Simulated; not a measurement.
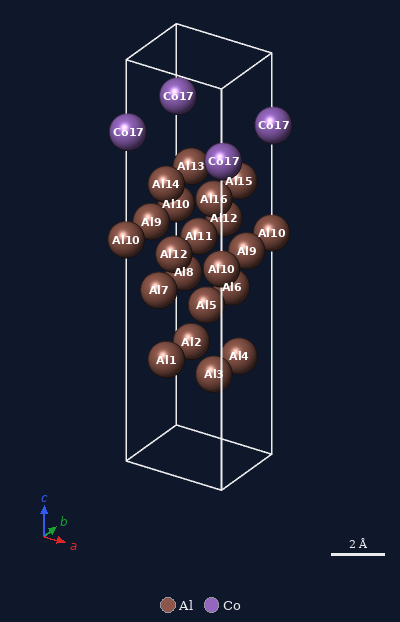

Fig. 1: The starting structure (spheres-only view of the cell of the calculation, with the vacuum cut short, seen slightly off an axis; atoms are numbered from 1 in the order of the input). An atom can appear more than once, as a periodic image.

## Geometry relaxation, with input and output: Al$_{16}$Co (part 1 of 3)

System: Al$_{16}$Co (slab, 17 atoms in the cell).
Method: DFT PBE+D3(BJ), scalar-relativistic, plane waves, PAW, spin-polarised.

The structure derives from an entry of the Crystallography Open Database. The input holds or restrains some coordinates. Forces given for the steps count only the free coordinates. It belongs to a series of runs on one base structure; here: Co put near a hollow Al-Al-Al site. Figures and captions count atoms from 1; the log counts them from 0 in places.

The input
```yaml
crystal:
  lattice:
    - [5.6324246406, 0.0, 0.0]
    - [-2.8162123203, 4.8778228237, 0.0]
    - [0.0, 0.0, 25.8982831921]
  atoms:
    - { symbol: Al, position: [0.3333333333, 0.1666666667, 0.3282070837] }
    - { symbol: Al, position: [0.3333333333, 0.6666666667, 0.3282070837] }
    - { symbol: Al, position: [0.8333333333, 0.1666666667, 0.3282070837] }
    - { symbol: Al, position: [0.8333333333, 0.6666666667, 0.3282070837] }
    - { symbol: Al, position: [0.6666666667, 0.3333333333, 0.4169939626] }
    - { symbol: Al, position: [0.6666666667, 0.8333333333, 0.4169939626] }
    - { symbol: Al, position: [0.1666666667, 0.3333333333, 0.4169939626] }
    - { symbol: Al, position: [0.1666666667, 0.8333333333, 0.4169939626] }
    - { symbol: Al, position: [0.0, 0.5, 0.5052662669] }
    - { symbol: Al, position: [0.0, 0.0, 0.5052662669] }
    - { symbol: Al, position: [0.5, 0.5, 0.5052662669] }
    - { symbol: Al, position: [0.5, 0.0, 0.5052662669] }
    - { symbol: Al, position: [0.3333333333, 0.6666666667, 0.5952215336] }
    - { symbol: Al, position: [0.3333333333, 0.1666666667, 0.5952215336] }
    - { symbol: Al, position: [0.8333333333, 0.6666666667, 0.5952215336] }
    - { symbol: Al, position: [0.8333333333, 0.1666666667, 0.5952215336] }
    - { symbol: Co, position: [0.0142402721, 0.0071753324, 0.6693577219], spin: 3.0 }
basis:
  ecutwfc: 420
kpoints:
  mp_grid: { grid: [6, 6, 1] }
hamiltonian:
  xc: pbe
  dispersion: d3bj
scf:
  occupations: { method: gaussian, width: 0.1 }
output:
  forces: true
  eigenvalues: true
  populations: true
  write_density: true
  write_potential: true
  elf: true
  volumetric_format: npy
magnetization:
  spin_polarized: true
relax:
  adjacent_minimum: "off"
  f_tol: 0.02
  max_steps: 70
  constraints: [{ sites: [0, 1, 2, 3, 4, 5, 6, 7] }]
efield:
  axis: 3
  dipole_correction: true
  ramp_width: 0.04
```

Launch command:
```bash
dft run input.yaml --threads 4 --pin off --max-ram 10240MiB --backend cpu --events-out ev --progress --plain --runs-dir out
```

Output
```
Engine: dft, x86_64-unknown-linux-gnu
Pseudopotentials: kind: paw
Pseudopotential: Al, paw, valence charge 3, recommended cutoff 420 eV (normal), Al.paw
Pseudopotential: Co, paw, valence charge 17, recommended cutoff 420 eV (normal), Co.paw
Functional definition: PBE
  parameter kappa = 0.804
  parameter beta = 0.06672455060314922
  exchange = pbe_x(kappa = kappa, mu = beta*pi^2/3)
  correlation = pbe_c(beta = beta)
Crystal: 17 atoms, lattice volume = 711.529 Å³
Basis set: ecut = 420 eV, 13899 PW (Γ), exchange–correlation on 80×80×360 points (8 copies of the dense FFT grid, shifted against one another)
Bands: 51, of which v1, the nominal top of the filled ones, is band 33 counted from 1 (32 counted from 0)
Symmetry: 1 space group operations
k-points: 20 of 36 (time reversal used)
Non-local potential: Al, projectors of the file, l = 0: 2, l = 1: 2, l = 2: 1
Non-local potential: Co, projectors of the file, l = 0: 3, l = 1: 2, l = 2: 3, l = 3: 1
PAW form: soft (Blöchl's): semilocal exchange-correlation on the pseudo side does not see the compensation charge
PAW one-centre angular grid: Al, 110 points (default); XC on 64 Gauss nodes
PAW one-centre angular grid: Co, 590 points (default); XC on 64 Gauss nodes
Initial density: superposition of atomic densities (neutral atoms: chi_scale 0, normalization atom)
Starting moments: Σ|m| = 3 μB on 1 of 17 sites
Initial wavefunctions: pseudopotential atomic-orbital guess
Functional: x = pbe(κ = 0.804, μ = 0.2195149727645171), c = pbe(β = 0.06672455060314922)
SCF iter   1: F=—  HF=-13728.031223 eV  |F-HF|=—  |Δ(HF+E_count)|=         —  Δρ=1.18e-2 (↑1.18e-2 ↓1.16e-2)  dr2=2.70e1  dr2_m=2.23e-1  M=2.135 μB ∫|m|=2.949 μB  β_m=1.00  ethr=3.10e-3  p=0.000 e·Å  D=1.12e-6 V/Å  ΔV_dip=-0.00 eV  dr2_dipole=5.79e-1  V_vac-E_F(+/−)=6.69/6.69 eV  ⟨swp⟩=10.8  Hψ=12059  notcnv=0  defer=14
Mixer restart at iter 1: flushing history
efield: sawtooth ramp at fractional position 0.9788 (placed from the atoms, in the widest stretch of the axis that holds none; the zero of the levels goes with the place), width 0.0400; the density the first Hamiltonian is built on has a dipole p = 0.000 e·Å; the dipole correction subtracts the counter field D = 1.12e-6 V/Å, which shifts the + side's vacuum level by -0.00 eV against the − side's; the planar-averaged density in the ramp window peaks in size at 2.1e-6 e/Å³
preconditioner: auto → LDOS  [metal: Δε(μ)=0.010 eV  Ē_g=6.337 eV  σ=0.100 eV  W_gap=0.06  n_scr=80 (ndim 8)  ℏωp=10.5 eV  f_vac=0.496  D(μ)=10.64/eV (n_scr^D=66)]
spin=Collinear: LDOS preconditioning applied to the charge; magnetization (m = ρ↑ − ρ↓) channel mixes plain (no charge-response kernel on spin).
SCF iter   2: F=—  HF=-13726.401717 eV  |F-HF|=—  |Δ(HF+E_count)|=    1.63e0  Δρ=8.12e-3 (↑8.12e-3 ↓7.22e-3)  dr2=1.25e1  dr2_m=4.27e-2  M=2.060 μB ∫|m|=2.881 μB  β_m=0.55  ethr=3.10e-3  p=0.051 e·Å  D=1.29e-2 V/Å  ΔV_dip=-0.33 eV  dr2_dipole=2.28e-1  V_vac-E_F(+/−)=5.55/5.89 eV  ⟨swp⟩=3.0  Hψ=3304  notcnv=0  defer=413
density mixer auto → msr1: a metal under ldos (density of states about μ 1.19 of a free-electron gas's, 80 screened modes)
SCF iter   3: F=—  HF=-13725.484654 eV  |F-HF|=—  |Δ(HF+E_count)|=   9.17e-1  Δρ=3.95e-3 (↑3.41e-3 ↓3.95e-3)  dr2=6.29e-1  dr2_m=4.69e-2  M=2.047 μB ∫|m|=2.675 μB  β_m=0.73  ethr=3.10e-3  p=0.131 e·Å  D=3.33e-2 V/Å  ΔV_dip=-0.86 eV  dr2_dipole=1.37e-1  V_vac-E_F(+/−)=3.30/4.17 eV  ⟨swp⟩=4.0  Hψ=3754  notcnv=0  defer=413
SCF iter   4: F=—  HF=-13725.701533 eV  |F-HF|=—  |Δ(HF+E_count)|=   2.17e-1  Δρ=3.16e-3 (↑3.16e-3 ↓2.28e-3)  dr2=4.65e-2  dr2_m=4.38e-2  M=2.095 μB ∫|m|=2.569 μB  β_m=0.87  ethr=9.68e-4  p=0.069 e·Å  D=1.75e-2 V/Å  ΔV_dip=-0.45 eV  dr2_dipole=4.19e-4  V_vac-E_F(+/−)=3.75/4.20 eV  ⟨swp⟩=3.2  Hψ=3175  notcnv=0  defer=430
SCF iter   5: F=—  HF=-13725.764876 eV  |F-HF|=—  |Δ(HF+E_count)|=         —  Δρ=4.57e-3 (↑1.74e-3 ↓4.57e-3)  dr2=5.73e-2  dr2_m=6.33e-2  M=1.976 μB ∫|m|=2.371 μB  β_m=0.87  ethr=7.16e-5  p=0.071 e·Å  D=1.82e-2 V/Å  ΔV_dip=-0.47 eV  dr2_dipole=4.02e-3  V_vac-E_F(+/−)=3.63/4.10 eV  ⟨swp⟩=2.6  Hψ=3737  notcnv=0  defer=435
SCF iter   6: F=—  HF=-13725.780700 eV  |F-HF|=—  |Δ(HF+E_count)|=   1.58e-2  Δρ=1.74e-3 (↑6.65e-4 ↓1.74e-3)  dr2=7.78e-2  dr2_m=3.60e-3  M=1.939 μB ∫|m|=2.294 μB  β_m=0.85  ethr=7.16e-5  p=0.087 e·Å  D=2.22e-2 V/Å  ΔV_dip=-0.57 eV  dr2_dipole=1.33e-2  V_vac-E_F(+/−)=3.43/4.01 eV  ⟨swp⟩=2.5  Hψ=3387  notcnv=0  defer=436
SCF iter   7: F=—  HF=-13725.774048 eV  |F-HF|=—  |Δ(HF+E_count)|=   6.65e-3  Δρ=4.19e-4 (↑2.93e-4 ↓4.19e-4)  dr2=2.15e-2  dr2_m=1.78e-4  M=1.915 μB ∫|m|=2.263 μB  β_m=0.93  ethr=7.16e-5  p=0.075 e·Å  D=1.90e-2 V/Å  ΔV_dip=-0.49 eV  dr2_dipole=3.78e-3  V_vac-E_F(+/−)=3.51/4.00 eV  ⟨swp⟩=1.9  Hψ=2377  notcnv=0  defer=436
SCF iter   8: F=—  HF=-13725.772777 eV  |F-HF|=—  |Δ(HF+E_count)|=   1.27e-3  Δρ=1.35e-4 (↑7.62e-5 ↓1.35e-4)  dr2=2.13e-3  dr2_m=3.92e-5  M=1.897 μB ∫|m|=2.250 μB  β_m=0.96  ethr=3.31e-5  p=0.067 e·Å  D=1.70e-2 V/Å  ΔV_dip=-0.44 eV  dr2_dipole=4.17e-4  V_vac-E_F(+/−)=3.60/4.03 eV  ⟨swp⟩=1.2  Hψ=2065  notcnv=0  defer=436
SCF iter   9: F=—  HF=-13725.772944 eV  |F-HF|=—  |Δ(HF+E_count)|=   1.68e-4  Δρ=2.28e-4 (↑1.11e-4 ↓2.28e-4)  dr2=7.59e-4  dr2_m=3.72e-5  M=1.873 μB ∫|m|=2.232 μB  β_m=0.82  ethr=3.28e-6  p=0.061 e·Å  D=1.54e-2 V/Å  ΔV_dip=-0.40 eV  dr2_dipole=1.24e-5  V_vac-E_F(+/−)=3.66/4.06 eV  ⟨swp⟩=2.5  Hψ=3130  notcnv=0  defer=436
SCF iter  10: F=—  HF=-13725.772885 eV  |F-HF|=—  |Δ(HF+E_count)|=   5.97e-5  Δρ=4.40e-5 (↑2.14e-5 ↓4.40e-5)  dr2=3.17e-5  dr2_m=2.62e-6  M=1.875 μB ∫|m|=2.233 μB  β_m=0.91  ethr=1.17e-6  p=0.062 e·Å  D=1.58e-2 V/Å  ΔV_dip=-0.41 eV  dr2_dipole=1.09e-5  V_vac-E_F(+/−)=3.64/4.05 eV  ⟨swp⟩=2.0  Hψ=2466  notcnv=0  defer=436
SCF iter  11: F=—  HF=-13725.772901 eV  |F-HF|=—  |Δ(HF+E_count)|=   1.62e-5  Δρ=2.50e-5 (↑1.36e-5 ↓2.50e-5)  dr2=6.33e-6  dr2_m=5.53e-7  M=1.870 μB ∫|m|=2.229 μB  β_m=0.88  ethr=4.88e-8  p=0.062 e·Å  D=1.57e-2 V/Å  ΔV_dip=-0.41 eV  dr2_dipole=4.95e-8  V_vac-E_F(+/−)=3.64/4.05 eV  ⟨swp⟩=2.2  Hψ=3391  notcnv=0  defer=436
SCF iter  12: F=-13725.772904 eV  HF=-13725.772904 eV  |F-HF|=3.40e-7  |Δ(HF+E_count)|=   2.86e-6  Δρ=1.40e-5 (↑1.03e-5 ↓1.40e-5)  dr2=5.60e-7  dr2_m=6.79e-7  M=1.868 μB ∫|m|=2.228 μB  ethr=9.74e-9  p=0.062 e·Å  D=1.57e-2 V/Å  ΔV_dip=-0.41 eV  dr2_dipole=4.83e-8  V_vac-E_F(+/−)=3.64/4.05 eV  ⟨swp⟩=62.1  Hψ=27566  notcnv=0
SCF 1 converged in 12 iterations: F = -13725.772904 eV  dr2 = 5.60e-7
  greatest PAW one-centre occupation: 1.003 electrons in one spin orbital (limit 2), on the Co atom at site 16 (counted from 0), in its partial waves of l = 1
relax step   1: F+E_penalty+E_count = -13725.77290417 eV  Δ(F+E_penalty+E_count) = +0.000e0 eV  max|allowed force component| = 1.795e0 eV/Å  Δτ_max = 0.0000 Å  (12 SCF iters, dr2 threshold 1.00e-5 eV, accepted)
Initial density: handed on by an earlier stage of this run
Starting moments: Σ|m| = 3 μB on 1 of 17 sites; this step starts from the density that it was given
Initial wavefunctions: those handed on with the density
iter 1 solved again at ethr=6.81e-4 eV; its pass at ethr=3.10e-3 eV (dr2=4.43e-1 eV) is discarded
SCF iter   1: F=—  HF=-13725.834367 eV  |F-HF|=—  |Δ(HF+E_count)|=         —  Δρ=1.40e-2 (↑1.23e-2 ↓1.40e-2)  dr2=4.54e-1  dr2_m=1.03e0  M=1.390 μB ∫|m|=1.853 μB  β_m=1.00  ethr=6.81e-4  p=0.062 e·Å  D=1.57e-2 V/Å  ΔV_dip=-0.41 eV  dr2_dipole=5.64e-3  V_vac-E_F(+/−)=3.63/4.04 eV  ⟨swp⟩=1.0  Hψ=8194  notcnv=0  defer=332
efield: sawtooth ramp at fractional position 0.9788 (handed on by an earlier solve), width 0.0400; the density the first Hamiltonian is built on has a dipole p = 0.062 e·Å; the dipole correction subtracts the counter field D = 1.57e-2 V/Å, which shifts the + side's vacuum level by -0.41 eV against the − side's; the planar-averaged density in the ramp window peaks in size at 1.5e-6 e/Å³
preconditioner: auto → LDOS  [metal: Δε(μ)=0.026 eV  Ē_g=6.018 eV  σ=0.100 eV  W_gap=0.14  n_scr=80 (ndim 8)  ℏωp=10.5 eV  f_vac=0.523  D(μ)=10.41/eV (n_scr^D=66)]
spin=Collinear: LDOS preconditioning applied to the charge; magnetization (m = ρ↑ − ρ↓) channel mixes plain (no charge-response kernel on spin).
SCF iter   2: F=—  HF=-13726.080412 eV  |F-HF|=—  |Δ(HF+E_count)|=   2.46e-1  Δρ=2.76e-3 (↑2.40e-3 ↓2.76e-3)  dr2=1.42e-1  dr2_m=3.91e-3  M=1.314 μB ∫|m|=1.851 μB  β_m=0.32  ethr=6.81e-4  p=0.070 e·Å  D=1.77e-2 V/Å  ΔV_dip=-0.46 eV  dr2_dipole=3.81e-3  V_vac-E_F(+/−)=3.57/4.03 eV  ⟨swp⟩=2.0  Hψ=3637  notcnv=0  defer=392
density mixer auto → msr1: a metal under ldos (density of states about μ 1.21 of a free-electron gas's, 80 screened modes)
SCF iter   3: F=—  HF=-13726.068856 eV  |F-HF|=—  |Δ(HF+E_count)|=   1.16e-2  Δρ=1.88e-3 (↑1.88e-3 ↓1.58e-3)  dr2=4.25e-2  dr2_m=5.24e-3  M=1.283 μB ∫|m|=1.830 μB  β_m=0.64  ethr=2.18e-4  p=0.074 e·Å  D=1.87e-2 V/Å  ΔV_dip=-0.49 eV  dr2_dipole=7.49e-4  V_vac-E_F(+/−)=3.55/4.03 eV  ⟨swp⟩=1.3  Hψ=2057  notcnv=0  defer=429
SCF iter   4: F=—  HF=-13726.085437 eV  |F-HF|=—  |Δ(HF+E_count)|=   1.66e-2  Δρ=1.26e-3 (↑1.26e-3 ↓1.16e-3)  dr2=1.17e-3  dr2_m=9.00e-3  M=1.194 μB ∫|m|=1.755 μB  β_m=0.82  ethr=6.53e-5  p=0.072 e·Å  D=1.84e-2 V/Å  ΔV_dip=-0.48 eV  dr2_dipole=1.33e-4  V_vac-E_F(+/−)=3.56/4.03 eV  ⟨swp⟩=2.3  Hψ=3399  notcnv=0  defer=435
SCF iter   5: F=—  HF=-13726.091049 eV  |F-HF|=—  |Δ(HF+E_count)|=   5.61e-3  Δρ=5.36e-4 (↑5.36e-4 ↓4.46e-4)  dr2=2.56e-3  dr2_m=1.03e-3  M=1.082 μB ∫|m|=1.662 μB  β_m=0.91  ethr=1.79e-6  p=0.064 e·Å  D=1.62e-2 V/Å  ΔV_dip=-0.42 eV  dr2_dipole=5.44e-5  V_vac-E_F(+/−)=3.61/4.03 eV  ⟨swp⟩=3.0  Hψ=4151  notcnv=0  defer=435
SCF iter   6: F=—  HF=-13726.091964 eV  |F-HF|=—  |Δ(HF+E_count)|=   9.15e-4  Δρ=2.75e-4 (↑2.75e-4 ↓2.22e-4)  dr2=1.58e-3  dr2_m=4.67e-5  M=1.053 μB ∫|m|=1.634 μB  β_m=0.79  ethr=1.79e-6  p=0.063 e·Å  D=1.61e-2 V/Å  ΔV_dip=-0.42 eV  dr2_dipole=1.12e-4  V_vac-E_F(+/−)=3.61/4.03 eV  ⟨swp⟩=2.6  Hψ=3579  notcnv=0  defer=437
SCF iter   7: F=—  HF=-13726.091662 eV  |F-HF|=—  |Δ(HF+E_count)|=   3.02e-4  Δρ=1.85e-4 (↑1.85e-4 ↓1.23e-4)  dr2=1.51e-4  dr2_m=1.08e-4  M=1.047 μB ∫|m|=1.627 μB  β_m=0.78  ethr=1.79e-6  p=0.064 e·Å  D=1.63e-2 V/Å  ΔV_dip=-0.42 eV  dr2_dipole=2.25e-5  V_vac-E_F(+/−)=3.61/4.03 eV  ⟨swp⟩=2.0  Hψ=3346  notcnv=0  defer=436
SCF iter   8: F=—  HF=-13726.091726 eV  |F-HF|=—  |Δ(HF+E_count)|=   6.46e-5  Δρ=1.02e-4 (↑2.72e-5 ↓1.02e-4)  dr2=6.25e-5  dr2_m=2.52e-5  M=1.035 μB ∫|m|=1.616 μB  β_m=0.89  ethr=1.54e-7  p=0.063 e·Å  D=1.61e-2 V/Å  ΔV_dip=-0.42 eV  dr2_dipole=1.36e-5  V_vac-E_F(+/−)=3.61/4.03 eV  ⟨swp⟩=55.4  Hψ=25944  notcnv=0
SCF iter   9: F=—  HF=-13726.091773 eV  |F-HF|=—  |Δ(HF+E_count)|=   4.71e-5  Δρ=9.30e-5 (↑1.21e-5 ↓9.30e-5)  dr2=1.16e-4  dr2_m=1.12e-5  M=1.028 μB ∫|m|=1.608 μB  β_m=0.95  ethr=9.62e-8  p=0.063 e·Å  D=1.61e-2 V/Å  ΔV_dip=-0.42 eV  dr2_dipole=2.29e-5  V_vac-E_F(+/−)=3.61/4.03 eV  ⟨swp⟩=22.7  Hψ=21603  notcnv=0
SCF iter  10: F=-13726.091773 eV  HF=-13726.091774 eV  |F-HF|=1.11e-6  |Δ(HF+E_count)|=   9.31e-7  Δρ=1.67e-5 (↑6.60e-6 ↓1.67e-5)  dr2=1.51e-6  dr2_m=8.50e-7  M=1.024 μB ∫|m|=1.604 μB  ethr=9.62e-8  p=0.063 e·Å  D=1.61e-2 V/Å  ΔV_dip=-0.42 eV  dr2_dipole=2.20e-7  V_vac-E_F(+/−)=3.61/4.03 eV  ⟨swp⟩=20.6  Hψ=17242  notcnv=0
SCF 2 converged in 10 iterations: F = -13726.091773 eV  dr2 = 1.51e-6
  greatest PAW one-centre occupation: 1.002 electrons in one spin orbital (limit 2), on the Co atom at site 16 (counted from 0), in its partial waves of l = 1
relax step   2: F+E_penalty+E_count = -13726.09177316 eV  Δ(F+E_penalty+E_count) = -3.189e-1 eV  max|allowed force component| = 1.517e0 eV/Å  Δτ_max = 0.1943 Å  (10 SCF iters, dr2 threshold 1.00e-4 eV, accepted)
[... from here on the SCF iterations and repeated set-up lines of each step are left out, up to the last step ...]
SCF 3 converged in 11 iterations: F = -13726.275766 eV  dr2 = 4.12e-7
relax step   3: F+E_penalty+E_count = -13726.27576600 eV  Δ(F+E_penalty+E_count) = -1.840e-1 eV  max|allowed force component| = 4.131e-1 eV/Å  Δτ_max = 0.1949 Å  (11 SCF iters, dr2 threshold 1.00e-4 eV, accepted)
SCF 4 converged in 11 iterations: F = -13726.318087 eV  dr2 = 2.00e-7
relax step   4: F+E_penalty+E_count = -13726.31808657 eV  Δ(F+E_penalty+E_count) = -4.232e-2 eV  max|allowed force component| = 8.008e-2 eV/Å  Δτ_max = 0.0906 Å  (11 SCF iters, dr2 threshold 1.27e-5 eV, accepted)
SCF 5 converged in 11 iterations: F = -13726.323135 eV  dr2 = 3.19e-9
relax step   5: F+E_penalty+E_count = -13726.32313486 eV  Δ(F+E_penalty+E_count) = -5.048e-3 eV  max|allowed force component| = 3.167e-2 eV/Å  Δτ_max = 0.0979 Å  (11 SCF iters, dr2 threshold 4.01e-7 eV, accepted)
```

Time and hardware: the PBE+D3(BJ) relaxation behind this (17 atoms in its input) took 4.1 min (wall time) on 4 threads of Intel Xeon 6975P-C (Granite Rapids), with a peak memory of 2.1 GiB. The host was shared, so the time is rough. The program was a development build.
